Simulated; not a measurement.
# Bands, cutoff and cost in G0W0 for InAgTe2 (I-42d), part 2 of 2

Wanted: a G0W0 gap for InAgTe2 (I-42d) that is converged in bands and cutoff, or an estimate of the limit.

G0W0 on PBE, plane waves, PAW. Known limits of the many-body steps: not at the basis limit; model gap, bands may invert with spin-orbit coupling; screening runs away on this mesh; d shell near the gap, gap tends to lie low; no spin-orbit coupling; coarse k mesh.

So far. Step 4 (993 empty bands, screening to 140 eV): Against the run with 4×4×4 mesh, 461 empty bands, screening to 84 eV, the gap moves by −0.03 eV. Step 5 (Changing the k mesh: 2×2×2 mesh, 461 empty bands …): Against the run with 4×4×4 mesh, 461 empty bands, screening to 84 eV, the gap moves by −0.04 eV.

In doubt: one-shot GW on d or f shells is unsure (steps 2, 3, 4, 5, 6, 7), so the values of those runs are not to be relied on.

**6. Changing the frequency model: 4×4×4 mesh, 461 empty bands, screening to 84 eV, plasmon pole**

A plasmon pole stands in for the full frequency dependence of the screening; this run shows what that costs in accuracy.

The input, input.yaml:

```yaml
crystal:
  lattice:
    - [-3.2336, 3.2336, 6.31655]
    - [3.2336, -3.2336, 6.31655]
    - [3.2336, 3.2336, -6.31655]
  atoms:
    - { symbol: In, position: [0.5, 0.5, 0.0] }
    - { symbol: In, position: [0.25, 0.75, 0.5] }
    - { symbol: Ag, position: [0.0, 0.0, 0.0] }
    - { symbol: Ag, position: [0.75, 0.25, 0.5] }
    - { symbol: Te, position: [0.375, 0.3681084196, 0.4931084196] }
    - { symbol: Te, position: [0.6318915804, 0.125, 1.0068915804] }
    - { symbol: Te, position: [0.875, 0.8818915804, 0.5068915804] }
    - { symbol: Te, position: [0.1181084196, 0.625, -0.0068915804] }
kpoints:
  mp_grid: { grid: [4, 4, 4] }
hamiltonian:
  xc: pbe
scf:
  occupations: { method: fixed }
gw:
  n_empty_bands: 461
  ecut_chi: 84
  qp_bands: [v2, c2]
  qp_kpoints: band_edges
  screening: { model: godby_needs }
```

Started as:

```bash
> dft run input.yaml --threads 24 --pin off --max-ram 82944MiB --backend cuda --events-out ev --progress --plain --runs-dir out --devices 1 --max-vram 78GiB
```

Numbers of over 12 decimals in the logs are rounded to 6 here.

Log:

```text
GPUs: using 1 of 1 available (devices: 1).
[...]
Crystal: 8 atoms, lattice volume = 264.188 Å³
Basis set: ecut = 420 eV, 5149 PW (Γ)
Bands: 77, of which v1, the nominal top of the filled ones, is band 64 counted from 1 (63 counted from 0)
Symmetry: 8 space group operations
[...]
k-points: 13 of 64 (time reversal used)
[...]
1    66      9.6632    -9.9722    -3.5009   -13.6782  0.7968     9.8686     9.8682  root
[...]
12    63      6.7502   -19.0658     2.2923   -16.3389  0.7828     6.3142     6.3155  root
    12    64      6.7502   -19.0658     2.2923   -16.3389  0.7828     6.3142     6.3155  root
    12    65      9.3339   -10.7957    -3.2370   -14.2169  0.7959     9.5183     9.5180  root
    12    66      9.3339   -10.7957    -3.2370   -14.2169  0.7959     9.5183     9.5180  root
[key lines of the parts left out:]
SCF converged after 7 iterations
Free energy (F): -54298.813617 eV
Fermi energy:    7.811645 eV
```

The job ended after 18 s (1 × NVIDIA GB200 (shared by 2 runs) with 24 threads of Arm Neoverse V2, shared host; peak memory 3.4 GiB).

Numbers from this step:

| Quantity | Value |
| --- | --- |
| bands summed | 525 |
| plasmon-pole fit frequency | 25.85 eV |
| RPA ε∞ on this mesh (eigenvalues) | 75.64, 75.64, 298.0 |
| plane waves in the screening matrix | 445 |
| G0W0 gap on the mesh | 0.6636 eV |
| k of the valence top | 0, 0, 0 |
| k of the conduction bottom | 0, 0, 0 |
| starting gap on the mesh | 0.1673 eV |
| least direct G0W0 gap on the computed points | 0.6636 eV |

Against the run with 4×4×4 mesh, 461 empty bands, screening to 84 eV, the gap moves by +0.07 eV.

**7. Changing the files: 4×4×4 mesh, 461 empty bands, screening to 84 eV, hard PAW files**

Other atomic data (hard PAW) test the pseudisation: the cutoff goes from 420 to 710 eV and the valence electrons from 128 to 144, which opens shells that were frozen.

Changes to input.yaml since step 6:

```diff
@@ -18,2 +18,3 @@
   xc: pbe
+  pseudopotentials: { kind: paw, source: dft }
 scf:
@@ -25,2 +26,2 @@
   qp_kpoints: band_edges
-  screening: { model: godby_needs }
+  screening: { model: contour_deformation }
```

Log:

```text
GPUs: using 1 of 1 available (devices: 1).
[...]
Crystal: 8 atoms, lattice volume = 264.188 Å³
Basis set: ecut = 710 eV, 11347 PW (Γ)
Bands: 87, of which v1, the nominal top of the filled ones, is band 72 counted from 1 (71 counted from 0)
Symmetry: 8 space group operations
[...]
k-points: 13 of 64 (time reversal used)
[...]
1    73     10.1833   -11.2175    -3.2292   -14.6284  0.7180    10.3689    10.3650  root
     1    74     10.6247    -9.9553    -3.5409   -13.6612  0.7179    10.7946    10.7898  root
[...]
12    71      7.7101   -19.0452     2.3515   -16.3193  0.6954     7.3125     7.3358  root
    12    72      7.7101   -19.0452     2.3515   -16.3193  0.6954     7.3125     7.3358  root
    12    73     10.2952   -10.7759    -3.2730   -14.1979  0.7193    10.4473    10.4443  root
    12    74     10.2952   -10.7759    -3.2730   -14.1979  0.7193    10.4473    10.4443  root
[key lines of the parts left out:]
SCF converged after 9 iterations
```

The job ended after 38 s (1 × NVIDIA GB200 (shared by 2 runs) with 24 threads; peak memory 3.7 GiB; 1.7 min of CPU time).

Numbers from this step:

```
bands summed                                 : 533
RPA ε∞ on this mesh (eigenvalues)            : 75.18, 75.18, 293.7
plane waves in the screening matrix          : 445
G0W0 gap on the mesh                         : 0.5985 eV
k of the valence top                         : 0, 0, 0
k of the conduction bottom                   : 0, 0, 0
starting gap on the mesh                     : 0.1682 eV
least direct G0W0 gap on the computed points : 0.5985 eV
```

Against the run with 4×4×4 mesh, 461 empty bands, screening to 84 eV, the gap moves by +0.003 eV.

**8. Convergence and cost**

Times are wall times on 1 × NVIDIA GB200 (shared by 2 runs) with 24 threads of Arm Neoverse V2, shared host, good to a factor of about two.

```csv
mesh,files,frequency,bands summed,cutoff (eV),start (eV),G0W0 (eV),time,host memory (GiB)
4×4×4,default PAW,contour deformation,227,42,0.167,0.609,8.9 s,1.6
4×4×4,default PAW,contour deformation,525,84,0.167,0.596,23 s,2.6
4×4×4,default PAW,contour deformation,1057,140,0.167,0.563,86 s,5.2
2×2×2,default PAW,contour deformation,525,84,0.155,0.551,3.6 s,1.7
4×4×4,default PAW,plasmon pole,525,84,0.167,0.664,18 s,3.4
4×4×4,hard PAW,contour deformation,533,84,0.168,0.598,38 s,3.7
```

The parts of the quasiparticle energy at the two band edges (eV; QP = start + Σx + Σc − Vxc):

```csv
run,edge,start,Σx,Σc,Vxc,Z,QP
227 bands,valence top,7.81,-19.83,2.12,-17.80,0.72,7.90
227 bands,conduction bottom,7.98,-10.59,-2.81,-13.93,0.73,8.50
525 bands,valence top,7.81,-19.83,1.78,-17.80,0.71,7.55
525 bands,conduction bottom,7.98,-10.59,-3.17,-13.93,0.73,8.15
1057 bands,valence top,7.81,-19.83,1.61,-17.80,0.71,7.38
1057 bands,conduction bottom,7.98,-10.59,-3.37,-13.93,0.73,7.94
```

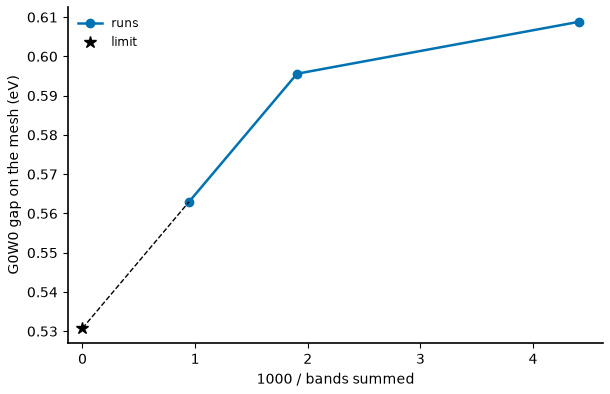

The gap against one over the number of bands; the dashed line carries the two highest rungs to the limit.

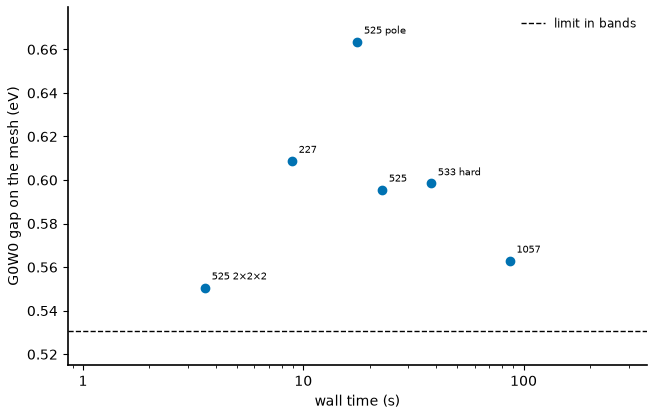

Result against wall time.

**9. What came out**

```
227 bands, 42 eV                    : 0.609 eV
525 bands, 84 eV                    : 0.596 eV
1057 bands, 140 eV                  : 0.563 eV
estimated limit in bands and cutoff : 0.53 eV
mesh and start                      : 4×4×4, PBE
```

What this shows: A line in one over the bands through the two highest rungs gives 0.53 eV, −0.03 eV from the top rung; the pair below gives 0.59 eV, so the estimate is still falling. The rungs stand 0.08 eV (227 bands), 0.06 eV (525 bands) and 0.03 eV (1057 bands) from it. From 227 to 1057 bands the gap moves by −0.05 eV while the time grows 9.7-fold. Σc changes by −0.52 eV at the valence top and −0.56 eV at the conduction bottom, so the levels themselves move more than the gap between them. On the 2×2×2 mesh in place of 4×4×4 the gap differs by −0.04 eV, of which −0.01 eV is already in the start. The plasmon-pole model gives +0.07 eV against contour deformation, 16 % of the correction. Hard PAW files move the gap by +0.003 eV at equal bands and cutoff, +0.001 eV of it in the start. The 4×4×4 mesh is coarse for this cell (its supercell is 31 Å along the shortest edge). The RPA ε∞ on it, from the PBE start, is 75.60 and 297.83; such meshes misread the long-range screening, most where the gap is narrow. With atoms this heavy and so narrow a gap, spin-orbit coupling can invert the bands. These scalar-relativistic gaps are then model values, not to be set against experiment, and a spin-orbit change taken from DFT can't simply be added. On this mesh the RPA ε∞ passes 90, more than nearly any semiconductor shows; a coarse mesh does this where one point with a narrow direct gap carries much weight. The screening is then too strong, and the G0W0 gap should not be taken as the material's. A d shell, filled or nearly so, lies near the gap. One-shot GW converges very slowly in bands there, not always from below, and on a semilocal start the gap tends to come out low; starts rich in exact exchange can overshoot instead.

[Paths, hosts, dates, memory and timing lines, banners, echoed tables and standing remarks are left out of the program output.]

[Logs are printed without paths, hosts, clocks, repeated set-up lines and the standing remarks that a program may print on its own settings, such as how far it seeks lower states.]

[Runs of the session that timed out or met a known fault of the program may be left out.]

[Cells called generated may have been cut or substituted from an entry of the Crystallography Open Database or the Materials Project.]

[Hosts, paths, dates, database ids (printed as entryN), source tags and the programs' standing remarks are cut or masked in the printed files.]
